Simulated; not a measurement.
# V_K-H in K2TiF6 (P-3m1), charge 0, part 2 of 2

How does the lattice of K2TiF6 (P-3m1) respond to V_K-H at charge 0, and which states lie at the filling edge? The model is a cell of 54 host atoms with 1 K taken out and 1 H put in.

Plane-wave PAW DFT, r2SCAN; relaxation and single points of a defect supercell.

So far. Step 2 (Geometry, r2SCAN): Among the atoms that came to bonding distance: F49–H54 1.26 Å (from 2.61).

## 3. Single point on the relaxed structure

Level of this step: plane-wave PAW DFT, r2SCAN; single point of a neutral defect supercell on the structure relaxed with r2SCAN; PAW set soft_1.

This run also reports how far each state near the gap is spread, and the spin density at the nuclei.

q0_M2.point/input.yaml

```yaml
crystal:
  checkpoint: "../q0_M2.relax_smeared.run"
  host: checkpoint
basis:
  ecutwfc: 500
  xc_grid: 2
hamiltonian:
  xc: r2scan
  pseudopotentials: { kind: paw, paw: { folder: soft_1 } }
kpoints:
  mp_grid: { grid: [1, 1, 1] }
magnetization:
  spin_polarized: true
  initial_magnetization: 2
  spin_locking: { lock_magnetization: hard }
scf:
  occupations: { method: fermi_dirac, width: 0.01 }
  max_iter: 60
output:
  forces: true
  eigenvalues: true
  charged_corrections:
    epsilon: [2.35, 2.35, 2.3]
    static_epsilon: [9.48, 9.48, 10.72]
    defect_position: [0.666667, 0.666667, 0.649848]
  eigenstates: { localisation: true }
  populations: true
  efg: {}
  band_densities: [{ bands: [v1, v1] }, { bands: [c1, c1] }]
  write_density: true
  write_potential: true
  volumetric_format: npy
checkpoint:
  read: "../q0_M2.relax_smeared.run"
  write: "../q0_M2.point.run"
  compress: false
  write_wavefunctions: false
  write_every: 100000
```

Started as:

```bash
$ dft run input.yaml --threads 4 --pin off --max-ram 11304MiB --backend cpu --events-out ev --progress --plain --runs-dir out
```

Numbers of over 12 decimals in the logs are rounded to 6 here.

Output:

```text
[...]
crystal.checkpoint: the structure is that of <dir>, a `relax` run, at its step 30: its result, under r2scan at a charge of 0 e; 54 atoms read, 0 with a starting moment; crystal.structure_sha256 for this input is
[...]
Crystal: 54 atoms, lattice volume = 777.746 Å³
Basis set: ecut = 500 eV, 19761 PW (Γ), exchange–correlation on 150×150×144 points (8 copies of the dense FFT grid, shifted against one another)
Bands: 267, of which v1, the nominal top of the filled ones, is band 212 counted from 1 (211 counted from 0)
Symmetry: 1 space group operations
[...]
k-points: 1
[...]
Stability of the state it starts from, as read at its close in the collinear treatment: not read, because the mixer in use, unlike msr1, does not test its closes by its own steps (another_mixer); its run was given moments
Starting moments: Σ|m| = 2 μB on 54 of 54 sites; this step starts from the density that it was given
[...]
SCF iter   1: F=—  HF=-61238.186542 eV  |F-HF|=—  |Δ(HF+E_count)|=         —  Δρ=6.49e-7 (↑6.49e-7 ↓5.60e-7)  dr2=1.11e-8  dr2_τ=9.68e-11  dr2_m=1.02e-10  M=2.000 μB ∫|m|=2.168 μB  β_m=1.20  ethr=8.32e-12  ⟨swp⟩=3.0  Hψ=1331  notcnv=0
[...]
spin=Collinear: Resta preconditioning applied to the charge; magnetization (m = ρ↑ − ρ↓) channel mixes plain (no charge-response kernel on spin).
SCF iter   2: F=-61238.186542 eV  HF=-61238.186542 eV  |F-HF|=1.04e-9  |Δ(HF+E_count)|=  2.55e-10  Δρ=5.04e-7 (↑5.04e-7 ↓4.57e-7)  dr2=5.31e-9  dr2_τ=7.64e-11  dr2_m=1.11e-10  M=2.000 μB ∫|m|=2.168 μB  ethr=2.63e-12  ⟨swp⟩=6.0  Hψ=2329  notcnv=0
SCF 1 converged in 2 iterations: F = -61238.186542 eV  dr2 = 5.31e-9
[...]
WARN: The input density's exchange-correlation potential varies sharply where the density is thin. Do not read a vacuum level from v_tot or v_xc, or from such a field of the output density. [...]
this state was not tested for a lower state beside it, because the mixer in use, unlike msr1, does not test its closes by its own steps (another_mixer; see scf.mixing.algorithm and scf.lower_state_search)
SCF converged after 2 iterations
Magnetization: 2.0000 μB (213.0000 up, 211.0000 down)
Absolute magnetization: 2.1628 μB (∫|ρ↑−ρ↓|, with the PAW one-centre terms)
[...]
Per-site moments (μB) at R_I (Å): [(3.148646740472721e-6, 1.120024), (-1.0779051542145575e-5, 1.121041), (0.000229643, 1.122757), [... 51 left out ...]
Free energy (F): -61238.186542 eV
[...]
Internal energy: -61238.186542 eV  (E = F + TS)
E sigma→0 (E₀):  -61238.186542 eV
Fermi energy:    3.700583 (↑ 5.721398, ↓ 1.420223) eV
[...]
--- Forces (eV/Å), atoms counted from 1 ---
  atom   1  K      0.00050587    -0.00054910    -0.00024127
  atom   2  K      0.00088204     0.00032348    -0.00021471
  [... 15 atoms left out ...]
  atom  18  F     -0.00049880    -0.00334822    -0.00117812
  [... 18 atoms left out ...]
  atom  37  F      0.00019018     0.00033810    -0.00082817
  [... 3 atoms left out ...]
  atom  41  F     -0.00254376     0.00223173    -0.00015454
  [... 2 atoms left out ...]
  atom  44  F     -0.00058411     0.00038142    -0.00043096
  [... 1 atom left out ...]
  atom  46  F      0.00187576     0.00068746    -0.00018577
  [... 2 atoms left out ...]
  atom  49  F      0.00168300     0.00262008     0.00068664
  atom  50  F     -0.00000071    -0.00091164     0.00062310
  atom  51  F     -0.00068492     0.00016908    -0.00009193
  atom  52  F      0.00231295     0.00028086     0.00159690
  [... 1 atom left out ...]
  atom  54  H      0.00037627    -0.00393647    -0.00325692
  max |Σ_I F_I| component: 1.20e-3 eV/Å
--- PAW observables at the nuclei: V_zz in 10²¹ V/m², potentials from the cell's mean, atoms counted from 1 ---
  [... 34 lines on atoms farther from the defect left out ...]
  atom  18  F  V_zz =    +4.722583   η = 0.4423   by run symmetry: allowed
            electrostatic potential = -736.070244 V   contact ρ = 3127.560161 e/Å³   contact ρ_s (e/Å³): all electrons +0.000006, valence +0.000078
  [... 36 lines on atoms farther from the defect left out ...]
  atom  37  F  V_zz =    +3.852528   η = 0.2190   by run symmetry: allowed
[...]
atom  41  F  V_zz =   +14.080022   η = 0.3190   by run symmetry: allowed
[...]
atom  44  F  V_zz =    +3.678189   η = 0.2148   by run symmetry: allowed
[...]
atom  46  F  V_zz =    +4.532541   η = 0.0414   by run symmetry: allowed
[...]
atom  49  F  V_zz =    +7.496135   η = 0.8231   by run symmetry: allowed
[...]
atom  50  F  V_zz =    +4.258762   η = 0.1495   by run symmetry: allowed
[...]
atom  51  F  V_zz =    +4.397326   η = 0.0504   by run symmetry: allowed
[...]
atom  52  F  V_zz =    +4.386142   η = 0.0534   by run symmetry: allowed
[...]
atom  54  H  V_zz =    +1.300970   η = 0.0446   by run symmetry: allowed
[...]
--- Band table (eV) ---
[...]
--- Löwdin populations: 54 sites ---
  site symbol       q [e]    m [muB]
     0      K      8.1469     0.0000
     1      K      8.1464    -0.0000
  [... 15 atoms left out ...]
    17      F      7.5308     0.0000
  [... 18 atoms left out ...]
    36      F      7.5310     0.0001
  [... 3 atoms left out ...]
    40      F      7.4622     0.0054
  [... 2 atoms left out ...]
    43      F      7.5201     0.0003
  [... 1 atom left out ...]
    45      F      7.5324     0.0001
  [... 2 atoms left out ...]
    48      F      7.5161     0.0004
    49      F      7.5315     0.0000
    50      F      7.5262     0.0001
    51      F      7.5272     0.0000
  [... 1 atom left out ...]
    53      H      0.5360    -0.0001
  spilling = 0.002697 (of n_electrons = 424.000000)
--- Band densities, each state counted as filled ---
  window                                       electrons  max residual (eV)  cut levels
  bands: [v1, v1]                    1.000000 + 1.000000             2.7e-5           0
  bands: [c1, c1]                    1.000000 + 1.000000             1.9e-5           0
```

Elapsed: 26 s, on 4 threads of Arm Neoverse V1, shared host; peak memory 1.9 GiB; 99 s of CPU time.

From eigenstates.tsv, first k-point; energies on the run's zero. The participation number counts the atoms that a state is spread over, of 54; bands count from 0.

| spin | band | energy (eV) | occupation | participation | largest share on | share |
| --- | --- | --- | --- | --- | --- | --- |
| down | 205 | 0.834 | 1.00 | 13.0 | F22 | 0.17 |
| down | 206 | 0.856 | 1.00 | 12.9 | F26 | 0.17 |
| down | 207 | 0.897 | 1.00 | 11.5 | F10 | 0.16 |
| down | 208 | 0.917 | 1.00 | 14.3 | F13 | 0.14 |
| down | 209 | 0.934 | 1.00 | 14.3 | F48 | 0.11 |
| down | 210 | 0.951 | 1.00 | 9.7 | F13 | 0.19 |
| down | 211 | 1.888 | 0.00 | 2.2 | F43 | 0.48 |
| down | 212 | 5.943 | 0.00 | 1.6 | Ti35 | 0.79 |
| down | 213 | 5.979 | 0.00 | 1.6 | Ti35 | 0.79 |
| down | 214 | 6.127 | 0.00 | 1.6 | Ti35 | 0.78 |
| down | 215 | 6.446 | 0.00 | 2.5 | Ti7 | 0.62 |
| up | 207 | 0.854 | 1.00 | 12.9 | F26 | 0.17 |
| up | 208 | 0.897 | 1.00 | 11.4 | F10 | 0.16 |
| up | 209 | 0.916 | 1.00 | 14.3 | F13 | 0.14 |
| up | 210 | 0.933 | 1.00 | 14.2 | F48 | 0.11 |
| up | 211 | 0.951 | 1.00 | 9.6 | F13 | 0.19 |
| up | 212 | 5.513 | 1.00 | 1.5 | Ti9 | 0.81 |
| up | 213 | 5.929 | 0.00 | 1.6 | Ti35 | 0.79 |
| up | 214 | 5.968 | 0.00 | 1.6 | Ti35 | 0.79 |
| up | 215 | 6.124 | 0.00 | 1.6 | Ti35 | 0.78 |
| up | 216 | 6.445 | 0.00 | 2.5 | Ti7 | 0.62 |
| up | 217 | 6.462 | 0.00 | 2.2 | Ti7 | 0.66 |

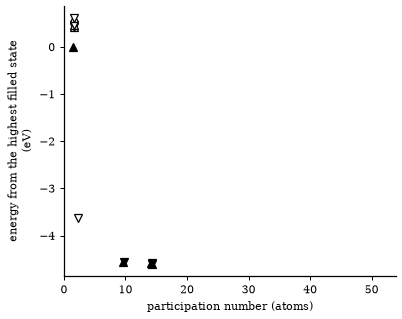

States next to the filling edge at the first k-point: energy against spread. Filled marks are occupied, open marks empty; triangles up and down are the spins.

Under r2SCAN at the zone centre alone, the highest filled state is spin up, spread over 2 of 54 atoms, and the lowest empty one, 3.63 eV below it, is spin down, spread over 2 of 54 atoms.

Löwdin populations of the atoms near the centre, and their excess over far atoms of the same element, which can also hold differences between inequivalent host sites (the log counts sites from 0):

| atom | distance from the centre (Å) | electrons | excess |
| --- | --- | --- | --- |
| H54 | 2.23 | 0.536 | - |
| F41 | 2.46 | 7.462 | -0.063 |
| F49 | 2.71 | 7.516 | -0.009 |
| F37 | 2.89 | 7.531 | 0.005 |
| F44 | 2.91 | 7.520 | -0.005 |
| F46 | 2.94 | 7.532 | 0.007 |
| F52 | 2.97 | 7.527 | 0.002 |
| F51 | 2.97 | 7.526 | 0.001 |

The largest moments in the atoms' spheres: Ti9 0.64, F43 0.48, F27 0.47, F21 0.03, F12 0.02, F38 -0.02 μB.

Contact couplings A = (2/3) μ0 ge μB gN μN ρs / (2S h), for each element's most abundant magnetic isotope:

| atom | isotope | distance from the centre (Å) | contact spin density (e/Å³) | A (MHz) |
| --- | --- | --- | --- | --- |
| F43 | 19F | 5.56 | 0.760 | 236.9 |
| F27 | 19F | 6.55 | 0.758 | 236.4 |
| F21 | 19F | 4.85 | 0.0784 | 24.4 |
| F12 | 19F | 5.09 | 0.0694 | 21.6 |
| Ti9 | 47Ti | 4.57 | -0.562 | 10.5 |
| F41 | 19F | 2.46 | 0.0283 | 8.8 |
| F38 | 19F | 4.86 | -0.0261 | -8.1 |
| F23 | 19F | 4.85 | -0.0217 | -6.8 |
| F40 | 19F | 4.82 | 0.00599 | 1.9 |
| F20 | 19F | 5.19 | -0.00593 | -1.8 |

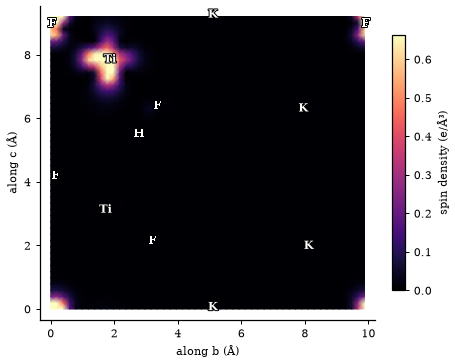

Spin density in the bc plane at fractional x = 0.667, through the centre, with atoms of K and Ti and F and H within 0.45 Å of it.

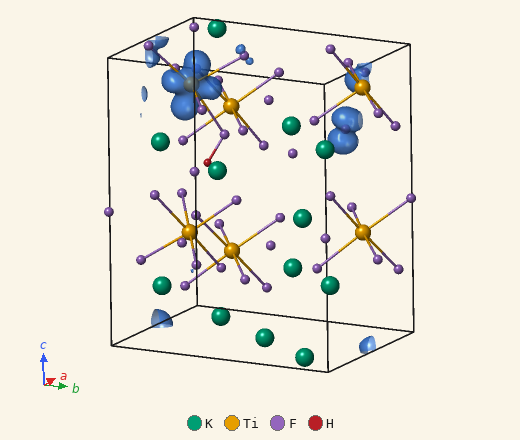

Surface of spin density = 0.12 e/Å³, which holds about 70 % of the integral of its size. Bonds to atoms that aren't drawn are left out.

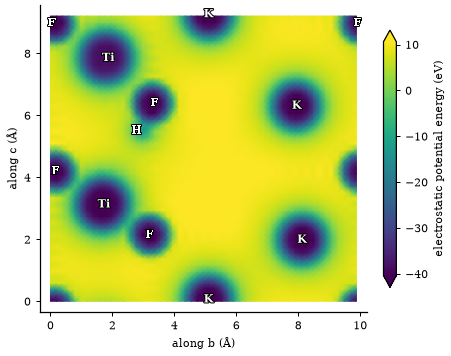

Electrostatic potential energy in the bc plane at fractional x = 0.667, through the centre, with atoms of K and Ti and F and H within 0.45 Å of it. With pseudopotentials it is smooth inside the atoms' cores, unlike the true potential.

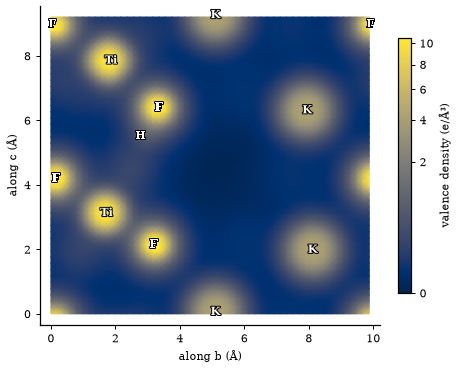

Valence density in the bc plane at fractional x = 0.667, through the centre, with atoms of K and Ti and F and H within 0.45 Å of it. It is the smooth field of the valence electrons, not physical close to the nuclei. The colour scale is stretched toward low values.

## 4. Results

```yaml
charge: 0
total_moment: 2.00 μB, locked in the input
energy_over_the_lowest_state_of_this_charge_uncorrected: 5.01 eV
energy_gained_in_the_first_finished_relaxation_of_this_state_as_set_up: 2.77 eV, from the start as set up
largest_displacement_from_the_places_given_at_the_start: 1.10 Å
atoms_nearest_to_the_centre: H 2.23, F 2.46, F 2.71, F 2.89, F 2.91, F 2.94, F 2.97, F 2.97, F 2.99 Å
highest_filled_state_at_the_first_k_point: spin up, spread over 2 of 54 atoms
lowest_empty_state_at_the_first_k_point: 3.63 eV below it, spin down, spread over 2 of 54 atoms
largest_moment_in_an_atom_s_sphere: 0.64 μB on Ti9
largest_contact_hyperfine_coupling: 237 MHz (19F, F43)
```

What this shows: At charge 0 the cell relaxes by 2.77 eV from its start (a figure that depends in part on that start) in its first finished relaxation; after the last one (r2SCAN) atoms stand up to 1.10 Å from the places given at the start; at the first k-point the highest filled state is spread over 2 of 54 atoms and the lowest empty one lies 3.63 eV below it. Another run of this charge, with another spin or start, lies 5.01 eV lower under r2SCAN at the zone centre alone, so this is not the ground state. The energy fell by 2.765 eV from the randomly displaced start; against the sites as typed, H54 ends farthest off, by 1.10 Å, once the mean shift is taken out. Limits: sampling at the zone centre alone can move energies of charged and open-shell states by tenths of an eV or more in cells of this size; r2SCAN makes the gap too small and tends to spread out bound carriers.

[Logs are printed without paths, hosts, clocks, repeated set-up lines and the standing remarks that a program may print on its own settings, such as how far it seeks lower states.]

[Hosts, paths, dates, database ids (printed as entryN), source tags and the programs' standing remarks are cut or masked in the printed files.]

[A defect's name tells the site on which it was built; relaxed atoms can leave that site.]

[For some hosts the program warned that the k-mesh of the response run may be too coarse for force constants and the static dielectric constant; such warnings are not shown here.]
